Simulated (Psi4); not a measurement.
**M06-L/aug-cc-pVDZ run of COF2 (SMILES O=C(F)F)**

Aim: the vertical singlet–triplet gap of COF2 at M06-L/aug-cc-pVDZ, from 2 runs. 

The calculation is run with Psi4 1.11.

2 further runs of the same task are left out: 2 that didn't finish.

**Measured values to compare with.**

From NIST CCCBDB, for the gas: dipole moment 0.95 D.

The runs below are set against these values where they give the same quantity.

### 1 The molecule

COF2: 4 atoms, total charge 0, spin state singlet. SMILES: `O=C(F)F`. Geometry: relaxed at PBE0-D4/def2-TZVP.

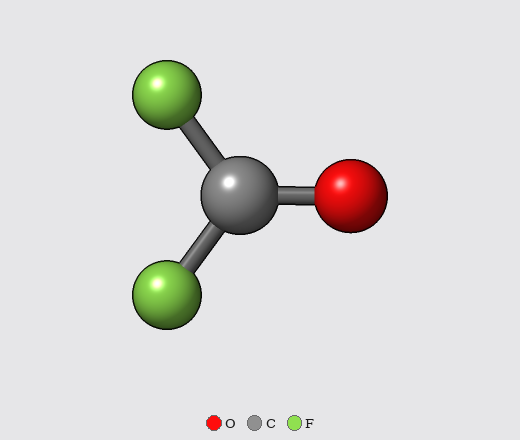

The structure, seen from a chosen angle (oxygen red, carbon grey, fluorine green).

### 2 Energy and forces at M06-L/aug-cc-pVDZ

File calc.in:

```
memory 2200 MB

molecule system {
  O     -1.242660    -0.157400     0.153910
  C     -0.091830    -0.011630     0.011370
  F      0.845490    -0.826670     0.424670
  F      0.488990     0.995700    -0.589960
  units angstrom
  symmetry c1
}

set {
  puream true
  e_convergence 1e-09
  d_convergence 1e-08
  scf_type pk
  dft_radial_points 99
  dft_spherical_points 590
}

gradient('m06-l/aug-cc-pVDZ')
print_variables()
```

Command:

```sh
$ psi4 -n 1 calc.in calc.out
```

calc.out:

```text
[...]
  Running in c1 symmetry.
[...]
  Nuclear repulsion =  120.136422940772235
[...]
  Multiplicity = 1
[...]
  Nalpha       = 16
  Nbeta        = 16
[...]
    Number of basis functions: 92
[...]
   @RKS iter   1:  -312.86358301617054   -1.14125e-01   7.41411e-03 DIIS/ADIIS
[...]
   @RKS iter  11:  -313.02591350519032   -2.27374e-13   9.88242e-09 DIIS
[...]
    Orbital Energies [Eh]
    ---------------------
    Doubly Occupied:
       1A    -24.600755     2A    -24.600751     3A    -19.034059
       4A    -10.320910     5A     -1.329580     6A     -1.263187
       7A     -1.094289     8A     -0.668937     9A     -0.596665
      10A     -0.543061    11A     -0.514247    12A     -0.446350
      13A     -0.439406    14A     -0.423855    15A     -0.376100
      16A     -0.327012
[...]
  @RKS Final Energy:  -313.02591350519032
   => Energetics <=
    Nuclear Repulsion Energy =            120.1364229407722348
    One-Electron Energy =                -670.6761133619968405
    Two-Electron Energy =                 272.4194116221916602
    DFT Exchange-Correlation Energy =     -34.9056347061574073
    Empirical Dispersion Energy =           0.0000000000000000
    VV10 Nonlocal Energy =                  0.0000000000000000
    Total Energy =                       -313.0259135051903172
[...]
 Multipole Moments:
 ------------------------------------------------------------------------------------
     Multipole            Electronic (a.u.)      Nuclear  (a.u.)        Total (a.u.)
 ------------------------------------------------------------------------------------
 L = 1.  Multiply by 2.5417464519 to convert [e a0] to [Debye]
 Dipole X            :          1.5557787           -1.1401014            0.4156773
 Dipole Y            :          0.1970686           -0.1444089            0.0526597
 Dipole Z            :         -0.1926993            0.1412094           -0.0514899
 Magnitude           :                                                    0.4221515
[...]
  -Total Gradient:
     Atom            X                  Y                   Z
    ------   -----------------  -----------------  -----------------
       1        0.020687067980     0.002620259813    -0.002562153703
       2       -0.003624703737    -0.000456857292     0.000447493237
       3       -0.010182900758     0.007431257897    -0.003683088826
       4       -0.006854627692    -0.009591596629     0.005794717973
[...]
```

Run time: 66 s. Hardware: 1 thread of Intel Xeon at 2.50GHz (Skylake/Cascade Lake), shared host; peak memory 1.1 GiB.

### 3 The triplet at the same level

File job.in:

```
memory 2200 MB

molecule molecule1 {
  0 3
  O     -1.242660    -0.157400     0.153910
  C     -0.091830    -0.011630     0.011370
  F      0.845490    -0.826670     0.424670
  F      0.488990     0.995700    -0.589960
  symmetry c1
}

set basis aug-cc-pVDZ
set reference uks
set puream true
set e_convergence 1e-09
set d_convergence 1e-08
set scf_type pk
set dft_radial_points 99
set dft_spherical_points 590
set maxiter 100

e, wfn = gradient("m06-l", return_wfn=True)
oeprop(wfn, "QUADRUPOLE", "LOWDIN_CHARGES", "MAYER_INDICES")
```

Command:

```sh
$ psi4 job.in job.out -n 1
```

job.out (excerpt; [...] marks lines left out):

```text
[...]
  Running in c1 symmetry.
[...]
  Nuclear repulsion =  120.136422940772235
[...]
  Multiplicity = 3
[...]
  Nalpha       = 17
  Nbeta        = 15
[...]
    Number of basis functions: 92
[...]
   @UKS iter   1:  -312.56685534672278    1.82602e-01   6.95026e-03 ADIIS/DIIS
[...]
   @UKS iter  14:  -312.77308286579751   -8.52651e-13   1.63463e-09 DIIS
[...]
   @S^2 Observed:                2.007235369E+00
[...]
  @UKS Final Energy:  -312.77308286579751
   => Energetics <=
    Nuclear Repulsion Energy =            120.1364229407722348
    One-Electron Energy =                -670.6014927638648260
    Two-Electron Energy =                 272.6398724596833745
    DFT Exchange-Correlation Energy =     -34.9478855023883170
    Empirical Dispersion Energy =           0.0000000000000000
    VV10 Nonlocal Energy =                  0.0000000000000000
    Total Energy =                       -312.7730828657975053
[...]
  -Total Gradient:
     Atom            X                  Y                   Z
    ------   -----------------  -----------------  -----------------
       1        0.268583235408     0.034020094472    -0.033266520137
       2       -0.259436688815    -0.032858584867     0.032132333561
       3       -0.012966293232     0.042313640948    -0.023314867554
       4        0.003813823264    -0.043475964735     0.024449822007
[...]
 Multipole Moments:
 ------------------------------------------------------------------------------------
     Multipole            Electronic (a.u.)      Nuclear  (a.u.)        Total (a.u.)
 ------------------------------------------------------------------------------------
 L = 1.  Multiply by 2.5417464519 to convert [e a0] to [Debye]
 Dipole X            :          1.0108626           -1.1401014           -0.1292388
 Dipole Y            :          0.1280449           -0.1444089           -0.0163640
 Dipole Z            :         -0.1252047            0.1412094            0.0160047
 Magnitude           :                                                    0.1312501
 L = 2.  Multiply by 1.3450342976 to convert [e a0^2] to [Debye ang]
 Quadrupole XX       :        -90.4986369           74.7397707          -15.7588662
 Quadrupole XY       :          1.1730210           -1.2320205           -0.0589994
[...]
```

Run time: 1.8 min. Hardware: 1 thread of Intel Xeon at 2.50GHz (Skylake/Cascade Lake), shared host; peak memory 1.1 GiB.

### 4 Outcome

Level: M06-L/aug-cc-pVDZ.

| quantity | value |
| --- | --- |
| singlet: total energy | -313.02591 Eh |
| singlet: dipole moment | 1.07 D |
| singlet: HOMO energy | -8.90 eV |
| singlet: LUMO energy | -1.32 eV |
| singlet: HOMO–LUMO gap | 7.58 eV |
| singlet: largest force on an atom | 1.080 eV/Å |
| triplet: total energy | -312.77308 Eh |
| triplet: dipole moment | 0.33 D |
| triplet: HOMO energy (highest over α and β) | -2.03 eV |
| triplet: ⟨S²⟩ | 2.007 |
| triplet: largest force on an atom | 14.026 eV/Å |
| vertical energy of the triplet above the singlet | 6.880 eV |

**Reading.** At this shape the triplet lies 6.88 eV (664 kJ/mol) above the singlet. The largest force (singlet) is 1.08 eV/Å: the shape isn't a stationary point for this species at this level. At M06-L/aug-cc-pVDZ: Experiment gives 0.95 D for the dipole moment (NIST CCCBDB), so the computed value is 0.12 D (13 %) too high.
